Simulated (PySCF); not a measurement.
**PH3 (phosphine): SVWN5/6-31G**

What is the vertical ionisation energy of PH3 (phosphine) at SVWN5/6-31G? Input form: a Python script.

The results are computed with PySCF 2.14.0.

6 further runs of the same task are left out: 6 set aside as unsound or not needed.

**The experiment to reproduce.**

From NIST CCCBDB, for the gas: dipole moment 0.58 D.

The results are compared with them further down.

**1. The system as given**

PH3 has 4 atoms, charge 0, and is taken as a singlet. As SMILES, `P`. Geometry: relaxed at PBE0-D4/def2-TZVP.

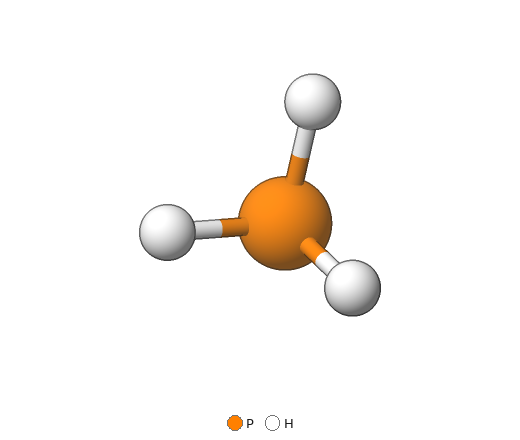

The structure, seen from a chosen angle (phosphorus orange, hydrogen white).

**2. A single-point energy at SVWN5/6-31G**

job.py reads:

```python
from pyscf import gto, dft

mol = gto.Mole()
mol.atom = 'P 0.346000 -0.326500 -0.332800; H 0.630900 -0.034000 1.027000; H -1.005500 -0.663000 -0.057200; H 0.028700 1.023500 -0.636900'
mol.max_memory = 1860
mol.basis = '6-31g'
mol.charge = 0
mol.verbose = 3
mol.build()

mf = dft.RKS(mol, xc='svwn')
mf.conv_tol = 1e-10
mf.grids.level = 5
mf.kernel()
if not mf.converged:
    mf = mf.newton().run(mf.mo_coeff, mf.mo_occ)

e_final = mf.e_tot
print('E(%s) = %.9f' % ('SVWN5', e_final))
```

The run is started by

```sh
$ OMP_NUM_THREADS=1 python job.py
```

The program printed:

```text
converged SCF energy = -341.779074413153
E(SVWN5) = -341.779074413
```

Run time: 1.3 s. Hardware: 1 thread of Arm Neoverse V2, shared host; peak memory 0.13 GiB.

**3. The doublet cation**

job.py reads:

```python
from pyscf import gto, dft

mol = gto.M(
    atom='''
P    0.346000  -0.326500  -0.332800
H    0.630900  -0.034000   1.027000
H   -1.005500  -0.663000  -0.057200
H    0.028700   1.023500  -0.636900
''',
    basis='6-31g',
    verbose=4,
    max_memory=1860,
    spin=1,
    charge=1,
)

mf = dft.UKS(mol, xc='svwn')
mf.grids.level = 5
mf.conv_tol = 1e-10
mf.kernel()
if not mf.converged:
    mf = mf.newton().run(mf.mo_coeff, mf.mo_occ)

e_final = mf.e_tot
print('E = %.10f Eh' % e_final)
```

The run is started by

```sh
$ OMP_NUM_THREADS=1 python job.py
```

The program printed:

```text
PySCF version 2.14.0

[INPUT] num. atoms = 4
[INPUT] num. electrons = 17
[INPUT] charge = 1
[INPUT] spin (= nelec alpha-beta = 2S) = 1
[INPUT] symmetry False subgroup None
[INPUT] Mole.unit = angstrom
[INPUT] Symbol           X                Y                Z      unit          X                Y                Z       unit  Magmom
[INPUT]  1 P      0.346000000000  -0.326500000000  -0.332800000000 AA    0.653845239100  -0.616995579670  -0.628900854255 Bohr   0.0
[INPUT]  2 H      0.630900000000  -0.034000000000   1.027000000000 AA    1.192228211988  -0.064250688235   1.940748729928 Bohr   0.0
[INPUT]  3 H     -1.005500000000  -0.663000000000  -0.057200000000 AA   -1.900119618250  -1.252888420587  -0.108092334325 Bohr   0.0
[INPUT]  4 H      0.028700000000   1.023500000000  -0.636900000000 AA    0.054235139775   1.934134688492  -1.203566568735 Bohr   0.0

nuclear repulsion = 17.5426218499292
number of shells = 13
number of NR pGTOs = 58
number of NR cGTOs = 19
basis = 6-31g
ecp = {}

******** <class 'pyscf.dft.uks.UKS'> ********
method = UKS
initial guess = minao
damping factor = 0
level_shift factor = 0
DIIS = <class 'pyscf.scf.diis.CDIIS'>
diis_start_cycle = 1
diis_space = 8
diis_damp = 0
SCF conv_tol = 1e-10
SCF conv_tol_grad = None
SCF max_cycles = 50
direct_scf = True
direct_scf_tol = 1e-13
number electrons alpha = 9  beta = 8
XC library pyscf.dft.libxc version 7.0.0
    S. Lehtola, C. Steigemann, M. J.T. Oliveira, and M. A.L. Marques.,  SoftwareX 7, 1–5 (2018)
XC functionals = svwn
    P. A. M. Dirac.,  Math. Proc. Cambridge Philos. Soc. 26, 376 (1930)
    F. Bloch.,  Z. Phys. 57, 545 (1929)
    S. H. Vosko, L. Wilk, and M. Nusair.,  Can. J. Phys. 58, 1200 (1980)
radial grids:
    Treutler-Ahlrichs [JCP 102, 346 (1995); DOI:10.1063/1.469408] (M4) radial grids

becke partition: Becke, JCP 88, 2547 (1988); DOI:10.1063/1.454033
pruning grids: <function nwchem_prune>
grids dens level: 5
symmetrized grids: False
atomic radii adjust function: <function treutler_atomic_radii_adjust>
small_rho_cutoff = 0
Set gradient conv threshold to 1e-05
tot grids = 114208
init E= -341.663195883737
[... the frontier-level lines of each cycle are left out ...]

cycle= 1 E= -341.381933116961  delta_E= 0.281  |g|= 0.117  |ddm|= 1.15
cycle= 2 E= -341.387479784309  delta_E= -0.00555  |g|= 0.0934  |ddm|= 0.39
cycle= 3 E= -341.393781005672  delta_E= -0.0063  |g|= 0.0216  |ddm|= 0.174
cycle= 4 E= -341.3942082161  delta_E= -0.000427  |g|= 0.002  |ddm|= 0.0348
cycle= 5 E= -341.394213436956  delta_E= -5.22e-06  |g|= 0.000327  |ddm|= 0.00415
cycle= 6 E= -341.394213636946  delta_E= -2e-07  |g|= 3.47e-05  |ddm|= 0.00106
cycle= 7 E= -341.394213638957  delta_E= -2.01e-09  |g|= 2.33e-06  |ddm|= 0.000105
cycle= 8 E= -341.394213638964  delta_E= -6.48e-12  |g|= 2.47e-07  |ddm|= 4.74e-06
Extra cycle  E= -341.394213638963  delta_E= 7.39e-13  |g|= 2.56e-07  |ddm|= 8.43e-07
converged SCF energy = -341.394213638963  <S^2> = 0.75112549  2S+1 = 2.0011252
E = -341.3942136390 Eh
```

Run time: 1.6 s. Hardware: 1 thread of Arm Neoverse V2, shared host; peak memory 0.13 GiB.

**4. What came out**

Level: SVWN5/6-31G.

| quantity | value |
| --- | --- |
| singlet PH3: total energy | -341.77907 Eh |
| singlet PH3: dipole moment | 1.67 D |
| singlet PH3: HOMO energy | -6.34 eV |
| singlet PH3: LUMO energy | 0.39 eV |
| singlet PH3: HOMO–LUMO gap | 6.73 eV |
| doublet cation: total energy | -341.39421 Eh |
| doublet cation: HOMO energy (highest over α and β) | -16.17 eV |
| doublet cation: LUMO energy (lowest over α and β) | -14.53 eV |
| doublet cation: ⟨S²⟩ | 0.751 |
| vertical ionisation energy (to the doublet cation) | 10.473 eV |

**Reading.** The vertical ionisation energy comes to 10.47 eV (1010 kJ/mol). The negative HOMO energy of the first species, 6.34 eV, lies 4.13 eV below that difference. Mulliken charges (singlet PH3) run from -0.11 on P1 to +0.04 on H4. At SVWN5/6-31G: The measured dipole moment is 0.58 D (NIST CCCBDB); the computed value is 1.09 D (188 %) too high. Mulliken charges (doublet cation) run from +0.19 on H2 to +0.43 on P1.
